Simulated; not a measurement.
# TaN (Fm-3m): in-plane stress against strain, fitted and tested on a withheld row

System: TaN (Fm-3m), 1 N and 1 Ta in the cell. From the study “TaN (Fm-3m): modes against biaxial strain in the (001) plane”.

Method: DFT PBEsol, scalar-relativistic, plane waves, PAW; PAW set soft_1. Settings shared by all rows: cutoff 420 eV, 16×16×16 k-mesh. Spin-orbit coupling is left out, which can matter for the heavy elements here. The PAW files were made for PBE; the program adapts parts of them to the functional of the run, but their partial waves stay those of PBE, an approximation that was not tested in this session. Only the zone centre was solved, so an instability at another wavevector cannot show here.

Stress is positive in compression; energies are extrapolated to zero smearing, and E0 is that at rest; the edges not held and the atoms are relaxed in each cell; all runs use 16×16×16 k points and Methfessel-Paxton smearing of 0.2 eV.

The table, with one value held back:

| strain (%) | in-plane stress (GPa) |
| --- | --- |
| -4 | 42.56 |
| -3 | 30.48 |
| -2 | ? |
| -1 | 8.99 |
| 0 | 0.00 |
| 1 | -7.78 |
| 2 | -14.93 |
| 3 | -21.33 |
| 4 | -26.56 |

Q: Fit the rows given and predict the in-plane stress at strain = -2 %.

**Law.** Hooke's law makes the stress proportional to the strain at first, and higher-order elasticity bends the line, so a cubic is fitted; stress is positive in compression. In symbols, σ = c0 + c1 x + c2 x² + c3 x³, x in %, with in-plane stress in GPa.

**Fit.** Least squares on 8 rows gives c0 = 0.097965, c1 = -8.5069, c2 = 0.49523 and c3 = -0.0091218.

| strain (%) | computed | fit | computed − fit |
| --- | --- | --- | --- |
| -4 | 42.56 | 42.633 | -0.073 |
| -3 | 30.48 | 30.322 | 0.158 |
| -1 | 8.99 | 9.109 | -0.119 |
| 0 | 0.00 | 0.098 | -0.098 |
| 1 | -7.78 | -7.923 | 0.143 |
| 2 | -14.93 | -15.008 | 0.078 |
| 3 | -21.33 | -21.212 | -0.118 |
| 4 | -26.56 | -26.590 | 0.030 |

The slope at zero strain gives a biaxial modulus of −100 c1 = 851 GPa in the (001) plane.

**Prediction.** At strain = -2 % the law predicts 19.166 GPa. The computed value is 19.28 GPa, 0.114 above the prediction (0.6 % of it). The row lies between fitted rows, so this is an interpolation. The miss is about equal to the rms residual of the fit, 0.109.

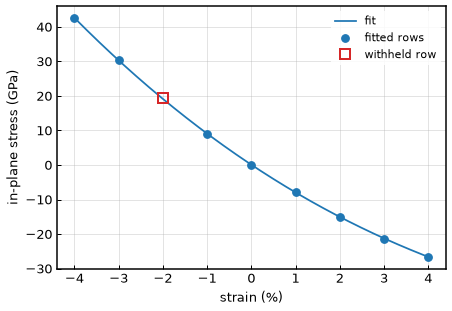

The rows, the fitted law and the withheld row.

Wall times in the study that this comes from, which may hold more runs than are used here (PBEsol, TaN, 2 atoms, k-mesh 16×16×16, cutoff 420 eV), all on 4 threads of Intel Xeon Platinum 8488C (Sapphire Rapids), shared host:

| run | runs | wall time |
| --- | --- | --- |
| cell relaxation | 10 | 1.5 to 8 s each |
| DFPT phonons | 9 | 6.2 to 16 s each |

[Hosts, paths, dates, database ids (printed as entryN), source tags and the programs' standing remarks are cut or masked in the printed files.]
